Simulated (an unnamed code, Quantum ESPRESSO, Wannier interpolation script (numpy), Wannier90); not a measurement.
# ZrRh: spin Hall conductivity from Wannier functions, part 2 of 2

Wanted: a Wannier model of ZrRh with spin–orbit coupling and its spin Hall conductivity.

Quantum ESPRESSO and Wannier90; PBEsol, plane waves, spinors with spin–orbit coupling; Wannier interpolation.

So far. Step 2 (SCF on spinors): The run, held to time reversal, converged; its Fermi energy lies at 18.43 eV on this program's zero.

**7. Check of the interpolation**

Level of this step: PBEsol plane-wave DFT on spinors with spin-orbit coupling, PseudoDojo norm-conserving fully relativistic potentials; Wannier interpolation (Wannier90).

Before any sum the model is held against the path.

The input, w.win:

```
(the same file with)
geninterp = true
```

The run is started by

```console
OMP_NUM_THREADS=1 postw90.x w > geninterp.out
```

Output:

```text
[excerpt: banners, tables of k-points and intermediate centres left out]
                                    SYSTEM
                                    ------
                              Lattice Vectors (Ang)
                    a_1     3.246242   0.000000   0.000000
                    a_2     0.000000   3.246242   0.000000
                    a_3     0.000000   0.000000   3.351264
                   Unit Cell Volume:      35.31591  (Ang^3)
                        Reciprocal-Space Vectors (Ang^-1)
                    b_1     1.935526   0.000000   0.000000
                    b_2     0.000000   1.935526   0.000000
                    b_3     0.000000   0.000000   1.874870
 *----------------------------------------------------------------------------*
 |   Site       Fractional Coordinate          Cartesian Coordinate (Ang)     |
 +----------------------------------------------------------------------------+
 | zr   1   0.00000   0.00000   0.50000   |    0.00000   0.00000   1.67563    |
 | rh   1   0.50000   0.50000   0.00000   |    1.62312   1.62312   0.00000    |
 *----------------------------------------------------------------------------*
 *-------------------------------- POSTW90 -----------------------------------*
 |  Number of Wannier Functions               :                36             |
 |  Number of electrons per state             :                 1             |
 |  Scissor shift applied to conduction bands :             0.000             |
 |  Number of valence bands                   :       not defined             |
 |  Fermi energy (eV)                         :             0.000             |
 |  Output verbosity (1=low, 5=high)          :                 1             |
 |  Timing Level (1=low, 5=high)              :                 1             |
[... cut ...]
 *----------------------------------------------------------------------------*
 *----------------------------------------------------------------------------*
 *------------------------Generic Band Interpolation--------------------------*
 |  Compute Properties at given k-points      :                 T             |
 |  Calculate band gradients                  :                 F             |
 |  Write data into a single file             :                 T             |
 *----------------------------------------------------------------------------*
 *---------------------------------- K-MESH ----------------------------------*
 +----------------------------------------------------------------------------+
 |                    Distance to Nearest-Neighbour Shells                    |
 |                    ------------------------------------                    |
 |          Shell             Distance (Ang^-1)          Multiplicity         |
 |          -----             -----------------          ------------         |
 +----------------------------------------------------------------------------+
 | The b-vectors are chosen automatically                                     |
 | The following shells are used:                       1,  2                 |
 +----------------------------------------------------------------------------+
 |                        Shell   # Nearest-Neighbours                        |
 |                        -----   --------------------                        |
 |                          1               2                                 |
 |                          2               4                                 |
 +----------------------------------------------------------------------------+
 | Completeness relation is fully satisfied [Eq. (B1), PRB 56, 12847 (1997)]  |
 +----------------------------------------------------------------------------+
 |                  b_k Vectors (Ang^-1) and Weights (Ang^2)                  |
 |                  ----------------------------------------                  |
 |            No.         b_k(x)      b_k(y)      b_k(z)        w_b           |
 |            ---        --------------------------------     --------        |
 +----------------------------------------------------------------------------+
 |                           b_k Directions (Ang^-1)                          |
 |                           -----------------------                          |
 |            No.           x           y           z                         |
 |            ---        --------------------------------                     |
 +----------------------------------------------------------------------------+
 Reading restart information from file w.chk :
 written on   at 20:18:04 ... done
 *---------------------------------------------------------------------------*
 |                      Generic Band Interpolation routines                  |
 *---------------------------------------------------------------------------*
 |                                All done.                                  |
 *---------------------------------------------------------------------------*
 *===========================================================================*
 *===========================================================================*
 All done: postw90 exiting
```

Wannier model against the run's bands. Electronic bands along the path, in eV, zero at the Fermi level; # counts the bands kept:

| point | #11 | #12 | #13 | #14 | #15 | #16 | #17 | #18 |
| --- | --- | --- | --- | --- | --- | --- | --- | --- |
| Γ | -2.22 | -2.22 | 0.86 | 0.86 | 1.19 | 1.19 | 4.17 | 4.17 |
| X | -1.88 | -1.88 | -1.23 | -1.23 | 0.26 | 0.26 | 0.48 | 0.48 |
| M | -0.15 | -0.15 | 1.22 | 1.22 | 1.23 | 1.23 | 1.97 | 1.97 |
| Γ | -2.22 | -2.22 | 0.86 | 0.86 | 1.19 | 1.19 | 4.17 | 4.17 |
| Z | -1.79 | -1.79 | -1.36 | -1.36 | -0.14 | -0.14 | 0.87 | 0.87 |
| R | -0.41 | -0.41 | 0.97 | 0.97 | 1.07 | 1.07 | 1.53 | 1.53 |

The same for DFT:

| point | #11 | #12 | #13 | #14 | #15 | #16 | #17 | #18 |
| --- | --- | --- | --- | --- | --- | --- | --- | --- |
| Γ | -2.22 | -2.22 | 0.86 | 0.86 | 1.19 | 1.19 | 4.10 | 4.10 |
| X | -1.88 | -1.88 | -1.23 | -1.23 | 0.26 | 0.26 | 0.48 | 0.48 |
| M | -0.15 | -0.15 | 1.22 | 1.22 | 1.23 | 1.23 | 1.97 | 1.97 |
| Γ | -2.22 | -2.22 | 0.86 | 0.86 | 1.19 | 1.19 | 4.10 | 4.10 |
| Z | -1.79 | -1.79 | -1.36 | -1.36 | -0.14 | -0.14 | 0.87 | 0.87 |
| R | -0.41 | -0.41 | 0.97 | 0.97 | 1.07 | 1.07 | 1.53 | 1.53 |

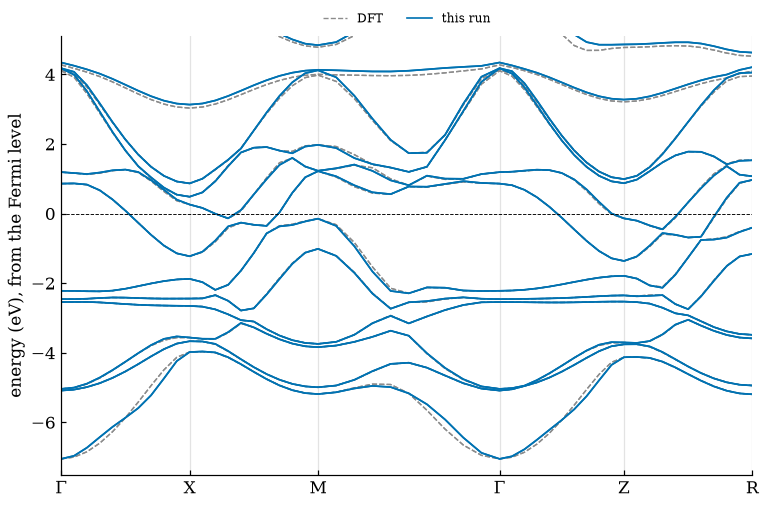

Electronic bands along the path; dashed: DFT.

Numbers from this step:

```
miss along the path near the Fermi energy, r.m.s.  : 0.02 eV
miss along the path near the Fermi energy, largest : 0.1059 eV
```

**8. Berry-phase sums**

Now the model is summed over the zone. Several meshes show the convergence; the finer ones use the symmetry of the state to skip equivalent points.

A script takes Wannier90's subspace and gauge as they are, with no iterations of its own, and reads the exact spin matrices. Pairs of states closer than 0.02 eV are damped in the spin and orbital sums (the key broadening serves the optics alone). Meshes are rounded to multiples of the Wannier mesh, and the results are averaged over the point group, which imposes its zeros and equalities. The key l_leaves_out drops the listed p shells from the orbital operator. 

The input, berry.in:

```
seed = w
model = wannier90
reduce_mesh = true
fermi_energy = 18.43373
temperature = 100
threads = 2
electrons = 13
meshes = 20 20 20  44 44 44  64 64 64
outer_window = 11.18 56.23
frozen_window = 11.18 21.43
l_leaves_out = 2 5  # p shells of the metals
broadening = 0.05
```

The run is started by

```console
python berry.py berry.in
```

Output:

```text
Wannier interpolation of Berry-phase quantities

 bands 74, functions 36, k-points 64 (4 4 4), neighbours 6
 states in the outer window: 64 to 72; frozen: 16 to 22
 subspace: Omega_I = 33.0366 A^2 [...]; least singular value of the projections 3.86e-02; [...]; share on the trial orbitals 0.9680
 total spread 55.8701 A^2
   n      centre (A)                     spread (A^2)
   1    0.0000    0.0000    1.6756     2.4664
   2    0.0000    0.0000    1.6756     2.4664
   3    0.0000    0.0000    1.6756     2.5615
   4    0.0000    0.0000    1.6756     2.5615
   5    0.0000    0.0000    1.6756     2.5017
   6    0.0000    0.0000    1.6756     2.5017
[...]
sums are averaged over 32 operations of the point group (16 with time reversal)
 Fermi level of the model for 13 electrons at 100 K: 18.4059 eV (-28 meV from the typed one)
 model ready after 8 s

 anomalous Hall conductivity at the Fermi level (S/cm)
   mesh            T = 0: yz          zx          xy    |  T: yz          zx          xy       seconds   points summed
   20   20   20          0.0         0.0         0.0  |         0.0         0.0         0.0      11.2      8000
   44   44   44          0.0         0.0         0.0  |         0.0         0.0         0.0      11.2      8064
   64   64   64          0.0         0.0         0.0  |         0.0         0.0         0.0      35.6     25920
 mesh 20 20 20: spin Hall z:xy x:yz y:zx     514.1     311.2     322.3; orbital    2370.3    2216.3    1907.3; Nernst   0.000   0.000   0.000
 mesh 44 44 44: spin Hall z:xy x:yz y:zx     527.6     320.4     348.3; orbital    2197.8    2278.8    2131.3; Nernst   0.000   0.000   0.000
 mesh 64 64 64: spin Hall z:xy x:yz y:zx     525.5     315.8     344.8; orbital    2265.6    2258.0    2080.2; Nernst   0.000   0.000   0.000
 largest part removed by the averaging on the shifted mesh 20 20 20 (noise of model and mesh): ahc 0, shc 18, ohc 195

 at the Fermi level, T = 100 K: states below 13.000, density of states 1.842 /eV a cell
[...]
plasma energies xx yy zz (eV):    6.603    6.603    6.704
[...]
spin Hall conductivity ((hbar/e) S/cm); rows current, columns field
   x         0.0        0.0        0.0
             0.0        0.0      315.8
             0.0     -344.8        0.0
   y         0.0        0.0     -315.8
             0.0        0.0        0.0
           344.8        0.0        0.0
   z         0.0      525.5        0.0
          -525.5        0.0        0.0
             0.0        0.0        0.0
 orbital (atom-centred) Hall conductivity ((hbar/e) S/cm); rows current, columns field
   x         0.0        0.0        0.0
             0.0        0.0     2258.0
             0.0    -2080.2        0.0
   y         0.0        0.0    -2258.0
             0.0        0.0        0.0
          2080.2        0.0        0.0
   z         0.0     2265.6        0.0
         -2265.6        0.0        0.0
             0.0        0.0        0.0
[...]
done after 65 s
```

Elapsed: 66 s, on 2 threads; peak memory 0.35 GiB; 2.2 min of CPU time.

Counting electrons on the dense mesh moves the Fermi energy by -28 meV from the typed one; the mesh and smearing of the self-consistent run and the miss of the model all enter. All sums of the script use the moved value.

The model follows the run's bands within 1.5 eV of the Fermi energy to 20 meV r.m.s. and 106 meV at worst, inside the 50 and 400 meV that were set as limits.

On the meshes from coarse to fine the spin Hall component z:xy at 100 K reads 514, 528 and 526 (hbar/e) S/cm. The last step changes it by under 1 %, so at the Fermi energy the sum has settled for this model.

T = 100 K, mesh [64, 64, 64]. Table of spin Hall conductivity by shift of the Fermi energy, zero at the neutral filling; values in (hbar/e) S/cm:

| shift of the Fermi energy (eV) | z:xy | x:yz | y:zx |
| --- | --- | --- | --- |
| -1.50 | 113 | 138 | 136 |
| -1.25 | 114 | 166 | 163 |
| -1.00 | 168 | 230 | 213 |
| -0.75 | 182 | 658 | 654 |
| -0.50 | 464 | 439 | 447 |
| -0.25 | 569 | 448 | 436 |
| 0.00 | 525 | 316 | 345 |
| 0.25 | 380 | 219 | 209 |
| 0.50 | 262 | 34.4 | 5.2 |
| 0.75 | -120 | 222 | 174 |
| 1.00 | 420 | 267 | 256 |
| 1.25 | 3.2 | 174 | 194 |
| 1.50 | -240 | -145 | -136 |

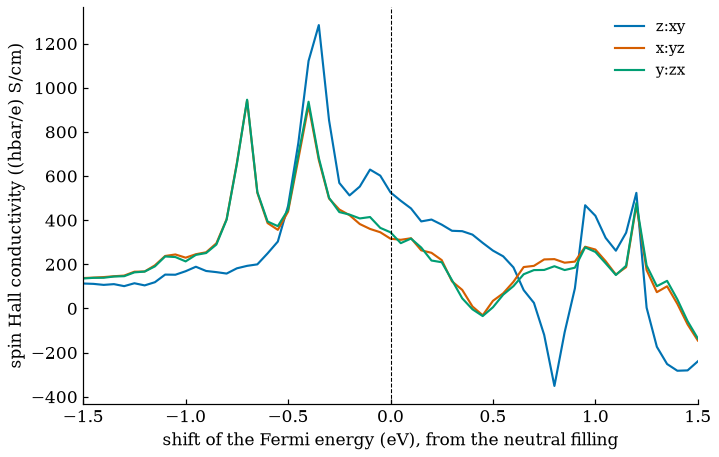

Spin Hall conductivity, plotted against shift of the Fermi energy.

The orbital current is built from atom-centred L of d and f shells and p of p-block atoms; its size, and at times its sign, hang on that choice and on the model.

T = 100 K, mesh [64, 64, 64]. Orbital Hall conductivity against shift of the Fermi energy, zero at the neutral filling; values in (hbar/e) S/cm:

| shift of the Fermi energy (eV) | z:xy | x:yz | y:zx |
| --- | --- | --- | --- |
| -1.4 | 1839 | 2363 | 1878 |
| -1.2 | 2154 | 2789 | 2201 |
| -1.0 | 2479 | 3120 | 2480 |
| -0.8 | 2692 | 3134 | 2661 |
| -0.6 | 2832 | 2102 | 2810 |
| -0.4 | 2102 | 1984 | 3248 |
| -0.2 | 2464 | 1917 | 1866 |
| 0.0 | 2266 | 2258 | 2080 |
| 0.2 | 2656 | 2755 | 2547 |
| 0.4 | 2854 | 3817 | 3724 |
| 0.6 | 3321 | 4969 | 4520 |
| 0.8 | 5429 | 4616 | 4573 |
| 1.0 | 5899 | 4689 | 4902 |
| 1.2 | 5166 | 4162 | 5201 |
| 1.4 | 4500 | 2783 | 4267 |

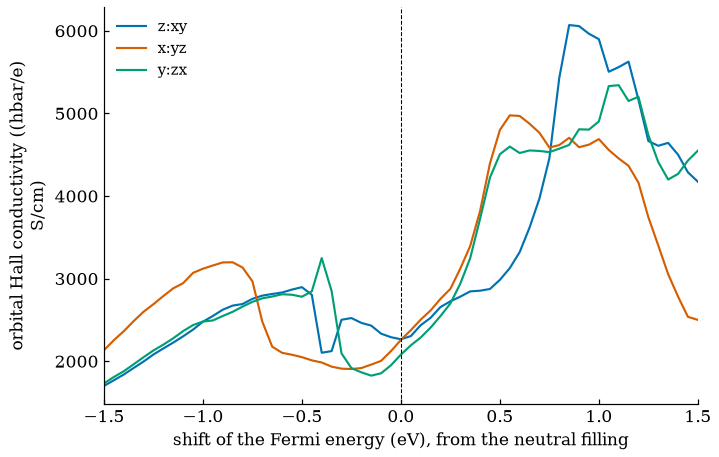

Orbital Hall conductivity, plotted against shift of the Fermi energy.

**9. Spin Hall conductivity by postw90**

postw90 gives one component by its own formula, as a check of size and sign.

The input, w.win:

```
(the same file with)
berry = true
berry_task = shc
shc_method = qiao
berry_kmesh = 12 12 12
shc_alpha = 2
shc_beta = 3
shc_gamma = 1
kubo_adpt_smr = false
kubo_smr_fixed_en_width = 0.05
fermi_energy_min = 17.4337
fermi_energy_max = 19.4337
fermi_energy_step = 0.1
```

The run is started by

```console
OMP_NUM_THREADS=1 mpirun -n 2 postw90.x w > shc.out
```

Output:

```text
[excerpt: banners, tables of k-points and intermediate centres left out]
                                    SYSTEM
                                    ------
                              Lattice Vectors (Ang)
                    a_1     3.246242   0.000000   0.000000
                    a_2     0.000000   3.246242   0.000000
                    a_3     0.000000   0.000000   3.351264
                   Unit Cell Volume:      35.31591  (Ang^3)
                        Reciprocal-Space Vectors (Ang^-1)
                    b_1     1.935526   0.000000   0.000000
                    b_2     0.000000   1.935526   0.000000
                    b_3     0.000000   0.000000   1.874870
 *----------------------------------------------------------------------------*
 |   Site       Fractional Coordinate          Cartesian Coordinate (Ang)     |
 +----------------------------------------------------------------------------+
 | zr   1   0.00000   0.00000   0.50000   |    0.00000   0.00000   1.67563    |
 | rh   1   0.50000   0.50000   0.00000   |    1.62312   1.62312   0.00000    |
 *----------------------------------------------------------------------------*
 *-------------------------------- POSTW90 -----------------------------------*
 |  Number of Wannier Functions               :                36             |
 |  Number of electrons per state             :                 1             |
 |  Scissor shift applied to conduction bands :             0.000             |
 |  Number of valence bands                   :       not defined             |
 |  Fermi energy     :      21 steps from   17.434 to   19.434 eV             |
 |  Output verbosity (1=low, 5=high)          :                 1             |
 |  Timing Level (1=low, 5=high)              :                 1             |
[... cut ...]
 +----------------------------------------------------------------------------+
 | Completeness relation is fully satisfied [Eq. (B1), PRB 56, 12847 (1997)]  |
 +----------------------------------------------------------------------------+
 |                  b_k Vectors (Ang^-1) and Weights (Ang^2)                  |
 |                  ----------------------------------------                  |
 |            No.         b_k(x)      b_k(y)      b_k(z)        w_b           |
 |            ---        --------------------------------     --------        |
 +----------------------------------------------------------------------------+
 |                           b_k Directions (Ang^-1)                          |
 |                           -----------------------                          |
 |            No.           x           y           z                         |
 |            ---        --------------------------------                     |
 +----------------------------------------------------------------------------+
 Reading restart information from file w.chk :
 written on   at 20:18:04 ... done
 Reading overlaps from w.mmn in get_AA_R
 Reading spin matrices from w.spn in get_SS_R : Created
 Reading spin matrices from w.spn in get_SHC_R : Created
 Reading overlaps from w.mmn in get_SHC_R
 Properties calculated in module  b e r r y
   * Spin Hall Conductivity
     Qiao's SHC (Phys.Rev.B 98.214402)
     Fermi energy scan
 Calculation started
   k-points       wall      diff
 Interpolation grid: 12 12 12
 Using fixed smearing
       fixed smearing width    0.050 eV
 Output data files related to Spin Hall conductivity:
   * w-shc-fermiscan.dat
 All done: postw90 exiting
```

T = 0 K, mesh [12, 12, 12]. The spin Hall conductivity, x:yz by shift of the Fermi energy, zero at the Fermi energy typed for the model:

| shift of the Fermi energy (eV) | spin Hall conductivity, x:yz ((hbar/e) S/cm) |
| --- | --- |
| -1.000 | 719 |
| -0.900 | 534 |
| -0.800 | 986 |
| -0.700 | 435 |
| -0.600 | 399 |
| -0.500 | 450 |
| -0.400 | 1023 |
| -0.300 | 528 |
| -0.200 | 876 |
| -0.100 | 389 |
| 0.000 | 665 |
| 0.100 | 258 |
| 0.200 | 248 |
| 0.300 | 262 |
| 0.400 | 206 |
| 0.500 | 111 |
| 0.600 | 328 |
| 0.700 | 156 |
| 0.800 | 225 |
| 0.900 | 245 |
| 1.000 | 105 |

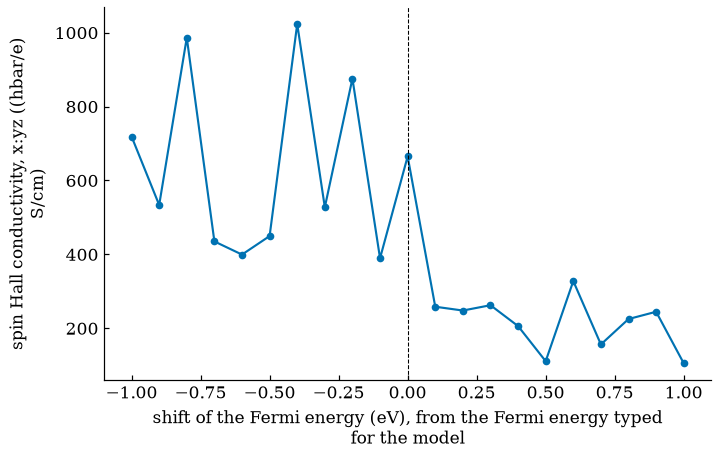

Spin Hall conductivity, x:yz against shift of the Fermi energy.

The scan is centred on the Fermi energy typed for the model. At zero temperature and on this coarse mesh it is a rough check: at zero shift it gives 665, and the dense sum at 100 K gave 316 for this component, at a Fermi energy moved by -28 meV. The two also damp close pairs of states differently (0.05 and 0.02 eV), which matters where spin–orbit splittings are that small.

**10. By hand**

The volume an atom is 17.66 Å³, and its cube root, d = 2.60 Å, serves as a length scale. One conductance quantum over that length gives (e²/h)/d = 3.874×10⁻⁵ S / 2.60×10⁻⁸ cm = 1490 S/cm. The computed 526 (ħ/e) × S/cm is 0.35 of that. For a sample with a resistivity of 50 μΩ cm (σ = 2×10⁴ S/cm, a value assumed for the example) the spin Hall angle, θ = (2e/ħ) σ_s/σ, would be 2 × 526/20000 = 5.3 %; authors who leave out the factor 2 quote half of that.

**11. Results**

```yaml
spin_hall_conductivity_z_xy_spin_current_field_at_100_k: 526 (hbar/e) S/cm
orbital_hall_conductivity_z_xy_at_100_k_atom_centred_l_of_d_and_f_shells_and_p_of_p_block_atoms: 2266 (hbar/e) S/cm
wannier_functions: 36, miss along the path 20 meV r.m.s. near the Fermi energy
```

What this shows: The spin Hall conductivity z:xy is 526 (hbar/e) S/cm, a sizeable value. Along the transition series the intrinsic spin Hall conductivity tends to be negative up to about seven s and d electrons an atom and positive beyond, following the sign of L·S. This crystal has 6.5, near the change of sign. Only the intrinsic part is computed; wherever there are carriers, scattering adds side-jump and skew parts of either sign. The cell comes from a database of computed structures and need not be a phase that has been made.

[Logs and program files are shortened in this print: banners, set-up blocks, solver, clock and traceback lines can be left out without a mark of their own.]

[Logs are printed without paths, hosts, clocks, repeated set-up lines and the standing remarks that a program may print on its own settings, such as how far it seeks lower states.]

[Hosts, paths, dates, database ids (printed as entryN), source tags and the programs' standing remarks are cut or masked in the printed files.]

[Where a cell is said to come from a database of computed structures, the database is the Materials Project.]

[Lattice constants of own cells that a recipe calls measured were typed without a cited source.]

[This study's Quantum ESPRESSO runs used version 7.5.]
